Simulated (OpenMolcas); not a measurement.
# Multiconfigurational calculation, with input and output: Fe³⁺

System: Fe³⁺, among 3 point charges of −3 e at 1.8 Å, trigonal planar (D3h), whose field is part of the energies.
Method: state-averaged SS-CASPT2, IPEA shift 0.25, imaginary shift 0.1 hartree, closed shells 3s 3p correlated, active space 5 electrons in the shell 3d, basis ANO-RCC-VDZP, DKH2 scalar Hamiltonian, spin-orbit coupling by RASSI with atomic mean-field integrals (OpenMolcas).

Input:
```
&GATEWAY
Coord
1

Fe 0.0 0.0 0.0
Basis=ANO-RCC-VDZP
Group=NoSym
NoMove
AngMom=0.0 0.0 0.0
AMFI
XField
3 Angstrom 0
1.800000 0.000000 0.000000 -3.000000
-0.900000 1.558846 0.000000 -3.000000
-0.900000 -1.558846 0.000000 -3.000000
&SEWARD
&RASSCF
FileOrb=start.orb
Symmetry=1
Spin=6
nActEl=5 0 0
Inactive=9
Ras2=5
CIRoot=1 1 1
SDav=1
CIMx=300
Iter=120 100
PrWF=0.3
OrbListing=Nothing
MaxOrb=0
>>> COPY $Project.JobIph JOB001
&RASSCF
FileOrb=start.orb
Symmetry=1
Spin=4
nActEl=5 0 0
Inactive=9
Ras2=5
CIRoot=24 24 1
SDav=24
CIMx=300
Iter=120 100
PrWF=0.3
OrbListing=Nothing
MaxOrb=0
>>> COPY $Project.JobIph JOB002
&RASSCF
FileOrb=start.orb
Symmetry=1
Spin=2
nActEl=5 0 0
Inactive=9
Ras2=5
CIRoot=75 75 1
SDav=75
CIMx=300
Iter=120 100
PrWF=0.3
OrbListing=Nothing
MaxOrb=0
>>> COPY $Project.JobIph JOB003
&RASSI
NrOfJobIphs=3 1 24 75
1
1 2 3 4 5 6 7 8 9 10 11 12 13 14 15 16 17 18 19 20 21 22 23 24
1 2 3 4 5 6 7 8 9 10 11 12 13 14 15 16 17 18 19 20 21 22 23 24 25 26 27
28 29 30 31 32 33 34 35 36 37 38 39 40 41 42 43 44 45 46 47 48 49 50 51
52 53 54 55 56 57 58 59 60 61 62 63 64 65 66 67 68 69 70 71 72 73 74 75
IphNames
JOB001
JOB002
JOB003
EJob
SpinOrbit
DIPRint=1.0
SOCoupling=1000.0
Subsets=2
Property=9
'ANGMOM' 1 'ANGMOM' 2 'ANGMOM' 3 'MLTPL  1' 1 'MLTPL  1' 2 'MLTPL  1' 3
'AMFI' 1 'AMFI' 2 'AMFI' 3
SOProperty=3
'ANGMOM' 1 'ANGMOM' 2 'ANGMOM' 3
>>> COPY JOB001 $Project.JobIph
&CASPT2
Multistate=1 1
Frozen=5
IPEA=0.25
Imaginary=0.1
MaxIter=60
WThr=0.0 0.3 0.05
PrWF=0.5
NoMix
>>> COPY JOB002 $Project.JobIph
&CASPT2
Multistate=24 1 2 3 4 5 6 7 8 9 10 11 12 13 14 15 16 17 18 19 20 21 22
23 24
NoMult
Frozen=5
IPEA=0.25
Imaginary=0.1
MaxIter=60
WThr=0.0 0.3 0.05
PrWF=0.5
NoMix
>>> COPY JOB003 $Project.JobIph
&CASPT2
Multistate=75 1 2 3 4 5 6 7 8 9 10 11 12 13 14 15 16 17 18 19 20 21 22
23 24 25 26 27 28 29 30 31 32 33 34 35 36 37 38 39 40 41 42 43 44 45 46
47 48 49 50 51 52 53 54 55 56 57 58 59 60 61 62 63 64 65 66 67 68 69 70
71 72 73 74 75
NoMult
Frozen=5
IPEA=0.25
Imaginary=0.1
MaxIter=60
WThr=0.0 0.3 0.05
PrWF=0.5
NoMix
```

The file start.orb holds starting orbitals from an earlier step. A driver script formed the levels outside the program, from RASSI's spin-orbit matrix and the CASPT2 energies (for multi-state variants, the effective Hamiltonian), averaged over the components of each term or state. The log and the time are those of the CASPT2 step.

Launched with:
```bash
OMP_NUM_THREADS=1 MOLCAS_MEM=1689 MOLCAS_PROJECT=a pymolcas a.inp > a.log  # once for each step of the input, in one work folder
```

The program's output (extracts):
```
--- CASPT2 ---
Orbital specifications:
      -----------------------

      Symmetry species                           1
                                                 a
      Frozen orbitals                            5
      Inactive orbitals                          4
      Active orbitals                            5
      Secondary orbitals                        20
      Deleted orbitals                           0
      Number of basis functions                 34
Type of calculation                        SS-CASPT2
      Fock operator                              state-specific
      IPEA shift                                 0.25
      Real shift                                 0.00
      Imaginary shift                            0.10
      The input orbitals will be transformed to quasi-canonical
Reference energy:       -1277.4436493354
      E2 (Non-variational):      -0.2692417321
      Shift correction:          -0.0001231992
      E2 (Variational):          -0.2693649313
      Total energy:           -1277.7130142667
      Residual norm:              0.0000004824
      Reference weight:           0.95755
      Contributions to the CASPT2 correlation energy
      Active & Virtual Only:         -0.0551305323
      One Inactive Excited:          -0.1372668385
      Two Inactive Excited:          -0.0768443614
::    CASPT2 Root  1     Total energy:  -1277.71301427
--- CASPT2 ---
Orbital specifications:
      -----------------------

      Symmetry species                           1
                                                 a
      Frozen orbitals                            5
      Inactive orbitals                          4
      Active orbitals                            5
      Secondary orbitals                        20
      Deleted orbitals                           0
      Number of basis functions                 34
Type of calculation                        SS-CASPT2
      Fock operator                              state-specific
      IPEA shift                                 0.25
      Real shift                                 0.00
      Imaginary shift                            0.10
      The input orbitals will be transformed to quasi-canonical
Reference energy:       -1277.3111268035
      E2 (Non-variational):      -0.2896881710
      Shift correction:          -0.0001383258
      E2 (Variational):          -0.2898264968
      Total energy:           -1277.6009533004
      Residual norm:              0.0000000767
      Reference weight:           0.95200
      Contributions to the CASPT2 correlation energy
      Active & Virtual Only:         -0.0664105686
      One Inactive Excited:          -0.1434185688
      Two Inactive Excited:          -0.0798590337
Reference energy:       -1277.3111267995
      E2 (Non-variational):      -0.2895332757
      Shift correction:          -0.0001392649
      E2 (Variational):          -0.2896725406
      Total energy:           -1277.6007993401
      Residual norm:              0.0000000771
      Reference weight:           0.95202
      Contributions to the CASPT2 correlation energy
      Active & Virtual Only:         -0.0663533197
      One Inactive Excited:          -0.1433574513
      Two Inactive Excited:          -0.0798225047
::    CASPT2 Root  1     Total energy:  -1277.60095330
::    CASPT2 Root  2     Total energy:  -1277.60079934
::    CASPT2 Root  3     Total energy:  -1277.58760997
::    CASPT2 Root  4     Total energy:  -1277.58759859
::    CASPT2 Root  5     Total energy:  -1277.58305803
::    CASPT2 Root  6     Total energy:  -1277.58305863
::    CASPT2 Root  7     Total energy:  -1277.56830470
::    CASPT2 Root  8     Total energy:  -1277.56830417
::    CASPT2 Root  9     Total energy:  -1277.56316268
::    CASPT2 Root 10     Total energy:  -1277.55378364
::    CASPT2 Root 11     Total energy:  -1277.55382365
::    CASPT2 Root 12     Total energy:  -1277.54684657
::    CASPT2 Root 13     Total energy:  -1277.54686724
::    CASPT2 Root 14     Total energy:  -1277.54071367
::    CASPT2 Root 15     Total energy:  -1277.52304052
::    CASPT2 Root 16     Total energy:  -1277.50146836
::    CASPT2 Root 17     Total energy:  -1277.50146961
::    CASPT2 Root 18     Total energy:  -1277.46108657
::    CASPT2 Root 19     Total energy:  -1277.42624784
::    CASPT2 Root 20     Total energy:  -1277.42624838
::    CASPT2 Root 21     Total energy:  -1277.42104108
::    CASPT2 Root 22     Total energy:  -1277.42088363
::    CASPT2 Root 23     Total energy:  -1277.39526820
::    CASPT2 Root 24     Total energy:  -1277.39538713
--- CASPT2 ---
Orbital specifications:
      -----------------------

      Symmetry species                           1
                                                 a
      Frozen orbitals                            5
      Inactive orbitals                          4
      Active orbitals                            5
      Secondary orbitals                        20
      Deleted orbitals                           0
      Number of basis functions                 34
Type of calculation                        SS-CASPT2
      Fock operator                              state-specific
      IPEA shift                                 0.25
      Real shift                                 0.00
      Imaginary shift                            0.10
      The input orbitals will be transformed to quasi-canonical
Reference energy:       -1277.2279065844
      E2 (Non-variational):      -0.2927706832
      Shift correction:          -0.0001634281
      E2 (Variational):          -0.2929341114
      Total energy:           -1277.5208406958
      Residual norm:              0.0000008043
      Reference weight:           0.95007
      Contributions to the CASPT2 correlation energy
      Active & Virtual Only:         -0.0661041562
      One Inactive Excited:          -0.1503075032
      Two Inactive Excited:          -0.0763590238
Reference energy:       -1277.2279065844
      E2 (Non-variational):      -0.2927577374
      Shift correction:          -0.0001631613
      E2 (Variational):          -0.2929208988
      Total energy:           -1277.5208274832
      Residual norm:              0.0000007910
      Reference weight:           0.95008
      Contributions to the CASPT2 correlation energy
      Active & Virtual Only:         -0.0661210667
      One Inactive Excited:          -0.1502932907
      Two Inactive Excited:          -0.0763433800
::    CASPT2 Root  1     Total energy:  -1277.52084070
::    CASPT2 Root  2     Total energy:  -1277.52082748
::    CASPT2 Root  3     Total energy:  -1277.51557609
::    CASPT2 Root  4     Total energy:  -1277.51616324
::    CASPT2 Root  5     Total energy:  -1277.51616126
::    CASPT2 Root  6     Total energy:  -1277.51179535
::    CASPT2 Root  7     Total energy:  -1277.51174922
::    CASPT2 Root  8     Total energy:  -1277.50747002
::    CASPT2 Root  9     Total energy:  -1277.50735897
::    CASPT2 Root 10     Total energy:  -1277.49761445
::    CASPT2 Root 11     Total energy:  -1277.49761388
::    CASPT2 Root 12     Total energy:  -1277.51035660
::    CASPT2 Root 13     Total energy:  -1277.51037592
::    CASPT2 Root 14     Total energy:  -1277.50595577
::    CASPT2 Root 15     Total energy:  -1277.50595502
::    CASPT2 Root 16     Total energy:  -1277.50756018
::    CASPT2 Root 17     Total energy:  -1277.48792635
::    CASPT2 Root 18     Total energy:  -1277.48789537
::    CASPT2 Root 19     Total energy:  -1277.49937368
::    CASPT2 Root 20     Total energy:  -1277.49925692
::    CASPT2 Root 21     Total energy:  -1277.50388048
::    CASPT2 Root 22     Total energy:  -1277.48538487
::    CASPT2 Root 23     Total energy:  -1277.48541969
::    CASPT2 Root 24     Total energy:  -1277.49149582
::    CASPT2 Root 25     Total energy:  -1277.49149612
::    CASPT2 Root 26     Total energy:  -1277.48054223
::    CASPT2 Root 27     Total energy:  -1277.48057720
::    CASPT2 Root 28     Total energy:  -1277.47824751
::    CASPT2 Root 29     Total energy:  -1277.47816637
::    CASPT2 Root 30     Total energy:  -1277.46906638
```

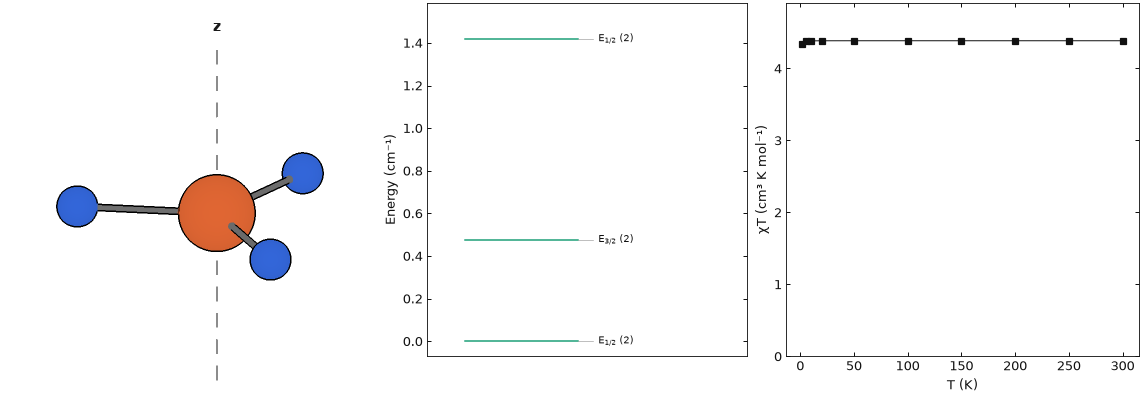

Fig. 1: Fe³⁺ (3d⁵) among 3 point charges of −3 e at 1.8 Å, arranged as: trigonal planar (D3h), with its levels and susceptibility. Labels give the representation in O, Td, D4 or D3 as the site allows (double group for half-integer spin) where it could be assigned and, in brackets, the degeneracy; spin-free states, where drawn, share the zero of the spin-orbit levels. Powder susceptibility by Van Vleck's formula. The ground level is E₁/₂, a Kramers doublet, 100 % from states of spin multiplicity 6. Its principal g values are 2.00, 6.01 and 6.01, easy-plane. The next level lies at 0.48 cm⁻¹ (E₃/₂). χT is 4.35 cm³ K mol⁻¹ at 2 K and 4.39 at 300 K, an effective moment of 5.92 μB.

Key numbers:

- outcome: converged
- energy of the lowest spin-free term: −1277.71301 hartree
- energy of the lowest spin-orbit level: −1277.71317 hartree
- CASPT2 correlation energy: −0.2694 hartree
- largest spread among components of a term: 52.4 cm⁻¹
- lowest reference weight: 0.946
- hardware: 1 thread of Arm Neoverse V2, 24 GiB of memory available, shared host
- wall time: 7.7 s

Notes:

The components of ²E, which symmetry makes degenerate, are split by 52 cm⁻¹ in CASPT2. This is an artefact; the levels of such states rest on averages and are uncertain by about as much. Limits: point charges lack covalency, field too small at true ligand charges; small active space favours high spin, ground spin may be wrong.
